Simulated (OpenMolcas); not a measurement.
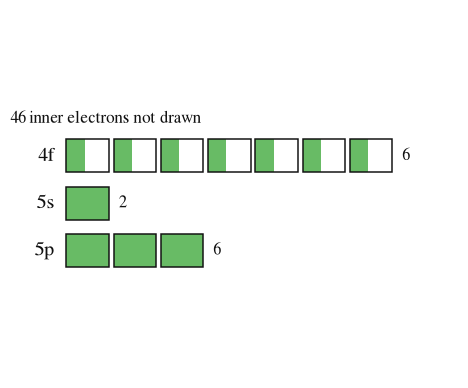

The outer shells of the leading configuration of the lowest level: a box for each of the 2l + 1 orbitals, shaded by the share of the shell that is filled, with the electron count at the right.

# Run report: Eu³⁺, multiconfigurational calculation (part 1 of 2)

System: Eu³⁺, among 8 point charges of −1 e at 2.48 Å, hexagonal bipyramid (D6h), axial distortion 1.12, whose field is part of the energies.
Method: state-averaged CASSCF, active space 6 electrons in the shell 4f, basis ANO-RCC-VTZP, DKH2 scalar Hamiltonian, spin-orbit coupling by RASSI with atomic mean-field integrals (OpenMolcas).

## Input
```
&GATEWAY
Coord
1

Eu 0.0 0.0 0.0
Basis=ANO-RCC-VTZP
Group=XYZ
NoMove
AngMom=0.0 0.0 0.0
AMFI
XField
4 Angstrom 0
2.480000 0.000000 0.000000 -1.000000
1.240000 2.147743 0.000000 -1.000000
1.240000 -2.147743 0.000000 -1.000000
0.000000 0.000000 2.777600 -1.000000
&SEWARD
&RASSCF
FileOrb=start.orb
Symmetry=1
Spin=7
nActEl=6 0 0
Inactive=15 12
Ras2=0 7
CIRoot=7 7 1
SDav=7
CIMx=300
Iter=120 100
PrWF=0.3
OrbListing=Nothing
MaxOrb=0
>>> COPY $Project.JobIph JOB001
&RASSCF
FileOrb=start.orb
Symmetry=1
Spin=5
nActEl=6 0 0
Inactive=15 12
Ras2=0 7
CIRoot=140 140 1
SDav=140
CIMx=300
Iter=120 100
PrWF=0.3
OrbListing=Nothing
MaxOrb=0
CIOnly
>>> COPY $Project.JobIph JOB002
&RASSCF
FileOrb=start.orb
Symmetry=1
Spin=3
nActEl=6 0 0
Inactive=15 12
Ras2=0 7
CIRoot=162 162 1
SDav=588
CIMx=300
Iter=120 100
PrWF=0.3
OrbListing=Nothing
MaxOrb=0
CIOnly
>>> COPY $Project.JobIph JOB003
&RASSI
NrOfJobIphs=2 7 77
1 2 3 4 5 6 7
1 2 3 4 5 6 7 8 9 10 11 12 13 14 15 16 17 18 19 20 21 22 23 24 25 26 27
28 29 30 31 32 33 34 35 36 37 38 39 40 41 42 43 44 45 46 47 48 49 50 51
52 53 54 55 56 57 58 59 60 61 62 63 64 65 66 67 68 69 70 71 72 73 74 75
76 77
IphNames
JOB001
JOB002
EJob
SpinOrbit
DIPRint=1.0
SOCoupling=1000.0
Subsets=2
Property=9
'ANGMOM' 1 'ANGMOM' 2 'ANGMOM' 3 'MLTPL  1' 1 'MLTPL  1' 2 'MLTPL  1' 3
'AMFI' 1 'AMFI' 2 'AMFI' 3
SOProperty=3
'ANGMOM' 1 'ANGMOM' 2 'ANGMOM' 3
```

The file start.orb holds starting orbitals from an earlier step. A driver script formed the levels outside the program, from RASSI's spin-orbit matrix and the active-space energies, averaged over the components of each term or state.

Command:
```bash
OMP_NUM_THREADS=1 MOLCAS_MEM=2252 MOLCAS_PROJECT=a pymolcas a.inp > a.log  # once for each step of the input, in one work folder
```

## Output (extracts)
```
--- SEWARD ---
Basis set label: EU.ANO-RCC...8S7P5D3F2G1H.

      Electronic valence basis set:
      ------------------
      Associated Effective Charge  63.000000 au
      Associated Actual Charge     63.000000 au
      Nuclear Model: Point charge

      Shell  nPrim  nBasis  Cartesian Spherical Contaminant
         s      25       8        X
         p      22       7        X
         d      15       5                 X
         f      11       3                 X
         g       4       2                 X
         h       2       1                 X
                  Relativistic Douglas-Kroll-Hess integrals:
                    - DKH order of Hamiltonian: 2
                    - DKH order of Properties : 0
                  Atomic mean-field integrals
--- RASSCF ---
Wave function specifications:
      -----------------------------

      Number of closed shell electrons          54
      Number of electrons in active shells       6
      Max number of holes in RAS1 space          0
      Max nr of electrons in RAS3 space          0
      Number of inactive orbitals               27
      Number of active orbitals                  7
      Number of secondary orbitals              70
      Spin quantum number                      3.0
      State symmetry                             1
Orbital specifications:
      -----------------------

      Symmetry species                           1   2
                                                ag  au
      Frozen orbitals                            0   0
      Inactive orbitals                         15  12
      Active orbitals                            0   7
      RAS1 orbitals                              0   0
      RAS2 orbitals                              0   7
      RAS3 orbitals                              0   0
      Secondary orbitals                        36  34
      Deleted orbitals                           0   0
      Number of basis functions                 51  53
      Number of CSFs                             7
      Number of root(s) required                 7
      Iter CI   SX   CI       RASSCF       Energy    max ROT     max BLB   max BLB  Level Ln srch  Step   QN
          iter iter root      energy       change     param      element    value   shift minimum  type update
 Nr of preliminary CI iterations:   1
      Total energies have been shifted. Add               -10000.00 au
        1   1   12    0  -838.35153805    0.00E+00  -8.71E-02   10  23 2 -3.04E-01*  0.00   0.00    SX    NO
        2   1   14    0  -838.44800252   -9.65E-02*  7.22E-02   15  18 1  1.78E-01*  0.34   0.00    SX    NO
        3   1   14    0  -838.48351970   -3.55E-02*  5.84E-02    9  25 2  1.29E-01*  0.00   0.00    SX    NO
        4   1   14    0  -838.49123238   -7.71E-03* -5.23E-02   15  18 1  1.08E-01*  0.27   0.00    SX    NO
        5   1   14    0  -838.50214402   -1.09E-02*  2.03E-02    9  25 2  8.41E-02*  0.04   0.56    LS   YES
        6   1   12    0  -838.51918857   -1.70E-02* -2.15E-03    9  25 2  1.20E-02*  0.13   1.12    QN   YES
        7   1    9    0  -838.51940548   -2.17E-04*  3.79E-04   12  26 1  3.72E-04*  0.14   1.02    QN   YES
        8   1    8    0  -838.51940576   -2.74E-07*  1.91E-04   15  21 2  1.19E-04*  0.14   0.72    QN   YES
        9   1    7    0  -838.51940583   -7.14E-08*  3.01E-05   12  25 2  1.79E-05   0.14   0.90    QN   YES
       10   1    7    0  -838.51940583   -2.80E-09   1.19E-05   18  41 2  5.41E-06   0.14   0.82    QN   YES
      Convergence after 10 iterations
       11   1    7    0  -838.51940583   -2.36E-10   1.19E-05   16  22 2  2.24E-06   0.14   0.82    QN   YES
      Natural orbitals and occupation numbers for root  1
      sym 2:  -0.000000   1.000000   1.000000   1.000000   1.000000   1.000000   1.000000
      Natural orbitals and occupation numbers for root  2
      sym 2:  -0.000000   1.000000   1.000000   1.000000   1.000000   1.000000   1.000000
      Natural orbitals and occupation numbers for root  3
      sym 2:   1.000000   0.000000   1.000000   1.000000   1.000000   1.000000   1.000000
::    RASSCF root number  1 Total energy: -10838.52285903
::    RASSCF root number  2 Total energy: -10838.52253599
::    RASSCF root number  3 Total energy: -10838.51883281
::    RASSCF root number  4 Total energy: -10838.51883281
::    RASSCF root number  5 Total energy: -10838.51768706
::    RASSCF root number  6 Total energy: -10838.51768706
::    RASSCF root number  7 Total energy: -10838.51740606
--- RASSCF ---
Wave function specifications:
      -----------------------------

      Number of closed shell electrons          54
      Number of electrons in active shells       6
      Max number of holes in RAS1 space          0
      Max nr of electrons in RAS3 space          0
      Number of inactive orbitals               27
      Number of active orbitals                  7
      Number of secondary orbitals              70
      Spin quantum number                      2.0
      State symmetry                             1
Orbital specifications:
      -----------------------

      Symmetry species                           1   2
                                                ag  au
      Frozen orbitals                            0   0
      Inactive orbitals                         15  12
      Active orbitals                            0   7
      RAS1 orbitals                              0   0
      RAS2 orbitals                              0   7
      RAS3 orbitals                              0   0
      Secondary orbitals                        36  34
      Deleted orbitals                           0   0
      Number of basis functions                 51  53
      Number of CSFs                           140
      Number of root(s) required               140
      Iter CI   SX   CI       RASSCF       Energy    max ROT     max BLB   max BLB  Level Ln srch  Step   QN
          iter iter root      energy       change     param      element    value   shift minimum  type update
 Nr of preliminary CI iterations:   1
        1   1    0    0-10838.29641166    0.00E+00   0.00E+00   16  32 2 -1.79E-02*  0.00   0.00    SX    NO
      Natural orbitals and occupation numbers for root  1
      sym 2:   0.755225   0.906282   0.901784   0.924483   0.903108   0.830711   0.778405
      Natural orbitals and occupation numbers for root  2
      sym 2:   0.755225   0.778406   0.830712   0.924484   0.901771   0.906281   0.903121
      Natural orbitals and occupation numbers for root  3
      sym 2:   0.792156   0.913412   0.923736   0.763670   0.911263   0.880058   0.815706
::    RASSCF root number  1 Total energy: -10838.40961679
::    RASSCF root number  2 Total energy: -10838.40961679
::    RASSCF root number  3 Total energy: -10838.40881010
::    RASSCF root number  4 Total energy: -10838.40881010
::    RASSCF root number  5 Total energy: -10838.40829360
::    RASSCF root number  6 Total energy: -10838.39367770
::    RASSCF root number  7 Total energy: -10838.39367770
::    RASSCF root number  8 Total energy: -10838.39360343
::    RASSCF root number  9 Total energy: -10838.39359436
::    RASSCF root number 10 Total energy: -10838.39355193
::    RASSCF root number 11 Total energy: -10838.39355193
::    RASSCF root number 12 Total energy: -10838.39339369
::    RASSCF root number 13 Total energy: -10838.39326108
::    RASSCF root number 14 Total energy: -10838.39314785
::    RASSCF root number 15 Total energy: -10838.39314785
::    RASSCF root number 16 Total energy: -10838.39310634
::    RASSCF root number 17 Total energy: -10838.39310634
::    RASSCF root number 18 Total energy: -10838.39295638
::    RASSCF root number 19 Total energy: -10838.39295638
::    RASSCF root number 20 Total energy: -10838.39290659
::    RASSCF root number 21 Total energy: -10838.39208417
::    RASSCF root number 22 Total energy: -10838.39208417
::    RASSCF root number 23 Total energy: -10838.38893297
::    RASSCF root number 24 Total energy: -10838.38893297
::    RASSCF root number 25 Total energy: -10838.38757781
::    RASSCF root number 26 Total energy: -10838.38748889
::    RASSCF root number 27 Total energy: -10838.38679133
::    RASSCF root number 28 Total energy: -10838.38679133
::    RASSCF root number 29 Total energy: -10838.38655712
::    RASSCF root number 30 Total energy: -10838.38655712
--- RASSCF ---
Wave function specifications:
      -----------------------------

      Number of closed shell electrons          54
      Number of electrons in active shells       6
      Max number of holes in RAS1 space          0
      Max nr of electrons in RAS3 space          0
      Number of inactive orbitals               27
      Number of active orbitals                  7
      Number of secondary orbitals              70
      Spin quantum number                      1.0
      State symmetry                             1
Orbital specifications:
      -----------------------

      Symmetry species                           1   2
                                                ag  au
      Frozen orbitals                            0   0
      Inactive orbitals                         15  12
      Active orbitals                            0   7
      RAS1 orbitals                              0   0
      RAS2 orbitals                              0   7
      RAS3 orbitals                              0   0
      Secondary orbitals                        36  34
      Deleted orbitals                           0   0
      Number of basis functions                 51  53
      Number of CSFs                           588
      Number of root(s) required               162
      Iter CI   SX   CI       RASSCF       Energy    max ROT     max BLB   max BLB  Level Ln srch  Step   QN
          iter iter root      energy       change     param      element    value   shift minimum  type update
 Nr of preliminary CI iterations:   1
        1   1    0    0-10838.28898523    0.00E+00   0.00E+00   16  32 2 -2.03E-02*  0.00   0.00    SX    NO
      Natural orbitals and occupation numbers for root  1
      sym 2:   0.824837   0.862101   0.855479   0.868452   0.863516   0.862101   0.863516
      Natural orbitals and occupation numbers for root  2
      sym 2:   0.810735   0.866098   0.850966   0.877291   0.868920   0.867330   0.858658
      Natural orbitals and occupation numbers for root  3
      sym 2:   0.810773   0.866048   0.850566   0.877285   0.868772   0.867387   0.859169
::    RASSCF root number  1 Total energy: -10838.31583747
::    RASSCF root number  2 Total energy: -10838.31582085
::    RASSCF root number  3 Total energy: -10838.31582085
::    RASSCF root number  4 Total energy: -10838.31158979
::    RASSCF root number  5 Total energy: -10838.31156781
::    RASSCF root number  6 Total energy: -10838.31156781
::    RASSCF root number  7 Total energy: -10838.31150664
::    RASSCF root number  8 Total energy: -10838.31150664
::    RASSCF root number  9 Total energy: -10838.31145327
::    RASSCF root number 10 Total energy: -10838.31122223
::    RASSCF root number 11 Total energy: -10838.31111179
::    RASSCF root number 12 Total energy: -10838.31111179
::    RASSCF root number 13 Total energy: -10838.31087851
::    RASSCF root number 14 Total energy: -10838.31087851
::    RASSCF root number 15 Total energy: -10838.31057233
::    RASSCF root number 16 Total energy: -10838.31056148
::    RASSCF root number 17 Total energy: -10838.31018038
::    RASSCF root number 18 Total energy: -10838.31018038
::    RASSCF root number 19 Total energy: -10838.30972440
::    RASSCF root number 20 Total energy: -10838.30972440
::    RASSCF root number 21 Total energy: -10838.30922406
::    RASSCF root number 22 Total energy: -10838.30922398
::    RASSCF root number 23 Total energy: -10838.30874035
::    RASSCF root number 24 Total energy: -10838.30874035
::    RASSCF root number 25 Total energy: -10838.30837336
::    RASSCF root number 26 Total energy: -10838.30837336
::    RASSCF root number 27 Total energy: -10838.30623979
::    RASSCF root number 28 Total energy: -10838.30623979
::    RASSCF root number 29 Total energy: -10838.30621890
::    RASSCF root number 30 Total energy: -10838.30620652
```

(Continued in part 2.) Outcome of the run: converged.

The OpenMolcas run behind this needed 62 s (wall time) on one thread of Arm Neoverse V2. The host was shared with other jobs.
